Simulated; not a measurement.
# Bands, cutoff and cost in G0W0 for LaRhO3 (Pnma), part 2 of 2

How do accuracy and time trade against each other in G0W0 on LaRhO3 (Pnma)?

G0W0 on LDA, plane waves, PAW. Known limits of the many-body steps: not at the basis limit; f levels unsure; no spin polarisation; d states lean on the start; no spin-orbit coupling; coarse k mesh.

So far. Step 4 (935 empty bands, screening to 140 eV): Against the run with 2×2×2 mesh, 434 empty bands, screening to 84 eV, the gap moves by +0.02 eV. Step 5 (Changing the frequency model: 2×2×2 mesh, 434 empty …): Against the run with 2×2×2 mesh, 434 empty bands, screening to 84 eV, the gap moves by +0.10 eV.

**6. Changing the files: 2×2×2 mesh, 434 empty bands, screening to 84 eV, hard PAW files**

Other atomic data (hard PAW) test the pseudisation: the cutoff goes from 420 to 930 eV, with the same valence electrons.

Input file input.yaml:

```yaml
crystal:
  lattice:
    - [5.7005, 0.0, 0.0]
    - [0.0, 7.8968, 0.0]
    - [0.0, 0.0, 5.5242]
  atoms:
    - { symbol: La, position: [0.44296, 0.25, 0.51397] }
    - { symbol: La, position: [0.05704, 0.75, 0.01397] }
    - { symbol: La, position: [0.94296, 0.25, 0.98603] }
    - { symbol: La, position: [0.55704, 0.75, 0.48603] }
    - { symbol: Rh, position: [0.0, 0.0, 0.5] }
    - { symbol: Rh, position: [0.5, 0.0, 0.0] }
    - { symbol: Rh, position: [0.5, 0.5, 0.0] }
    - { symbol: Rh, position: [0.0, 0.5, 0.5] }
    - { symbol: O, position: [0.2022, 0.0475, 0.803] }
    - { symbol: O, position: [0.2978, 0.9525, 0.303] }
    - { symbol: O, position: [0.7022, 0.4525, 0.697] }
    - { symbol: O, position: [0.7978, 0.5475, 0.197] }
    - { symbol: O, position: [0.7978, 0.9525, 0.197] }
    - { symbol: O, position: [0.7022, 0.0475, 0.697] }
    - { symbol: O, position: [0.2978, 0.5475, 0.303] }
    - { symbol: O, position: [0.2022, 0.4525, 0.803] }
    - { symbol: O, position: [0.0204, 0.25, 0.4082] }
    - { symbol: O, position: [0.4796, 0.75, 0.9082] }
    - { symbol: O, position: [0.5204, 0.25, 0.0918] }
    - { symbol: O, position: [0.9796, 0.75, 0.5918] }
kpoints:
  mp_grid: { grid: [2, 2, 2] }
hamiltonian:
  xc: lda
  pseudopotentials: { kind: paw, source: dft }
scf:
  occupations: { method: fixed }
gw:
  n_empty_bands: 434
  ecut_chi: 84
  qp_bands: [v4, c4]
  qp_kpoints: band_edges
  screening: { model: contour_deformation }
```

Started as:

```sh
dft run input.yaml --threads 24 --pin off --max-ram 82944MiB --backend cuda --events-out ev --progress --plain --runs-dir out --devices 1 --max-vram 78GiB
```

Numbers of over 12 decimals in the logs are rounded to 6 here.

Output:

```text
GPUs: using 1 of 1 available (devices: 1).
[...]
Crystal: 20 atoms, lattice volume = 248.676 Å³
Basis set: ecut = 930 eV, 15997 PW (Γ)
Bands: 112, of which v1, the nominal top of the filled ones, is band 92 counted from 1 (91 counted from 0)
Symmetry: 8 space group operations
[...]
k-points: 8
[...]
1    94     14.4894   -21.7805    -3.5967   -26.4363  0.6920    15.6240    15.5484  root
     1    95     15.5468   -20.6921    -4.5902   -26.4575  0.6501    16.6821    16.7220  root
[...]
7    93     14.4994   -21.4002    -3.8615   -26.3610  0.6869    15.6531    15.5986  root
     7    94     14.4994   -21.4002    -3.8615   -26.3610  0.6869    15.6531    15.5986  root
     7    95     14.4994   -21.4002    -3.8615   -26.3610  0.6869    15.6531    15.5986  root
     7    96     14.4994   -21.4002    -3.8615   -26.3610  0.6869    15.6531    15.5986  root
[key lines of the parts left out:]
SCF converged after 14 iterations
```

Wall time 10 s (1 × NVIDIA GB200 (shared by 2 runs) with 24 threads of Arm Neoverse V2, shared host); peak memory 3.4 GiB.

Numbers from this step:

| Quantity | Value |
| --- | --- |
| bands summed | 526 |
| RPA ε∞ on this mesh (eigenvalues) | 7.596, 8.113, 8.654 |
| plane waves in the screening matrix | 431 |
| G0W0 gap on the mesh | 1.095 eV |
| k of the valence top | 0, 0, 0 |
| k of the conduction bottom | 0, 0, 0 |
| starting gap on the mesh | 0.5383 eV |
| least direct G0W0 gap on the computed points | 1.095 eV |

Against the run with 2×2×2 mesh, 434 empty bands, screening to 84 eV, the gap moves by −0.002 eV.

**7. Side by side**

Times are wall times on 1 × NVIDIA GB200 (shared by 2 runs) with 24 threads of Arm Neoverse V2, shared host, good to a factor of about two.

| mesh | files | frequency | bands summed | cutoff (eV) | start (eV) | G0W0 (eV) | time | host memory (GiB) |
| --- | --- | --- | --- | --- | --- | --- | --- | --- |
| 2×2×2 | default PAW | contour deformation | 245 | 42 | 0.540 | 1.154 | 4.4 s | 1.5 |
| 2×2×2 | default PAW | contour deformation | 526 | 84 | 0.540 | 1.097 | 7.1 s | 2.0 |
| 2×2×2 | default PAW | contour deformation | 1027 | 140 | 0.540 | 1.117 | 15 s | 3.2 |
| 2×2×2 | default PAW | plasmon pole | 526 | 84 | 0.540 | 1.195 | 6.4 s | 2.0 |
| 2×2×2 | hard PAW | contour deformation | 526 | 84 | 0.538 | 1.095 | 10 s | 3.4 |

How the two edges are built up, in eV (the quasiparticle level is the starting level plus Σx plus Σc less Vxc):

| run | edge | start | Σx | Σc | Vxc | Z | QP |
| --- | --- | --- | --- | --- | --- | --- | --- |
| 245 bands | valence top | 13.72 | -30.17 | 4.95 | -25.92 | 0.69 | 14.41 |
| 245 bands | conduction bottom | 14.26 | -23.55 | -1.66 | -26.52 | 0.70 | 15.57 |
| 526 bands | valence top | 13.72 | -30.17 | 4.65 | -25.92 | 0.69 | 14.11 |
| 526 bands | conduction bottom | 14.26 | -23.55 | -2.02 | -26.52 | 0.69 | 15.21 |
| 1027 bands | valence top | 13.72 | -30.17 | 4.39 | -25.92 | 0.68 | 13.85 |
| 1027 bands | conduction bottom | 14.26 | -23.55 | -2.26 | -26.52 | 0.68 | 14.97 |

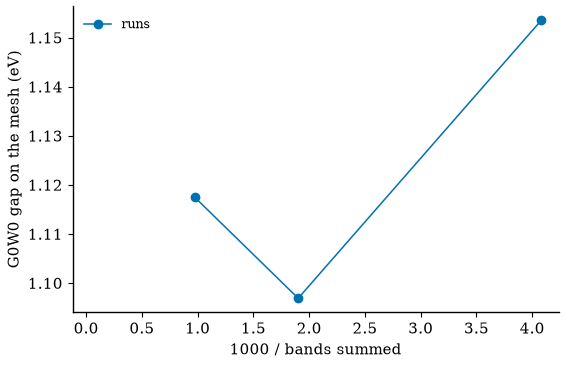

The gap against one over the number of bands.

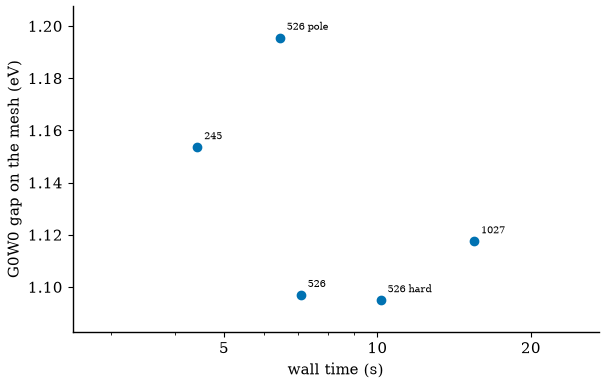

Result against wall time.

**8. Outcome**

```yaml
245_bands_42_ev: 1.154 eV
526_bands_84_ev: 1.097 eV
1027_bands_140_ev: 1.117 eV
mesh_and_start: 2×2×2, LDA
```

From 245 to 1027 bands the gap moves by −0.04 eV while the time grows 3.5-fold. Σc changes by −0.56 eV at the valence top and −0.60 eV at the conduction bottom, so the levels themselves move more than the gap between them. The gap turns back along the series, so no limit is drawn from it. The plasmon-pole model gives +0.10 eV against contour deformation, 18 % of the correction, and saved no time in this program. Hard PAW files move the gap by −0.002 eV at equal bands and cutoff, −0.001 eV of it in the start. The 2×2×2 mesh is coarse for this cell (its supercell is 11 Å along the shortest edge). The RPA ε∞ on it, from the LDA start, is 7.47, 7.99 and 8.52; such meshes misread the long-range screening, most where the gap is narrow. Empty 4f levels lie among the conduction bands. Their place in the start is unsure; it enters the screening, and the edge itself where they lie low. The runs have no spin polarisation. For a closed low-spin shell that is the natural state; where a d or f shell is open it is a constraint, and the gap is then not the crystal's own. With d states at the gap, one-shot GW leans hard on its start. The many-body steps are scalar-relativistic: spin-orbit coupling is not in them.

[Paths, hosts, dates, memory and timing lines, banners, echoed tables and standing remarks are left out of the program output.]

[Logs are printed without paths, hosts, clocks, repeated set-up lines and the standing remarks that a program may print on its own settings, such as how far it seeks lower states.]

[Runs of the session that timed out or met a known fault of the program may be left out.]

[Cells called generated may have been cut or substituted from an entry of the Crystallography Open Database or the Materials Project.]

[Hosts, paths, dates, database ids (printed as entryN), source tags and the programs' standing remarks are cut or masked in the printed files.]
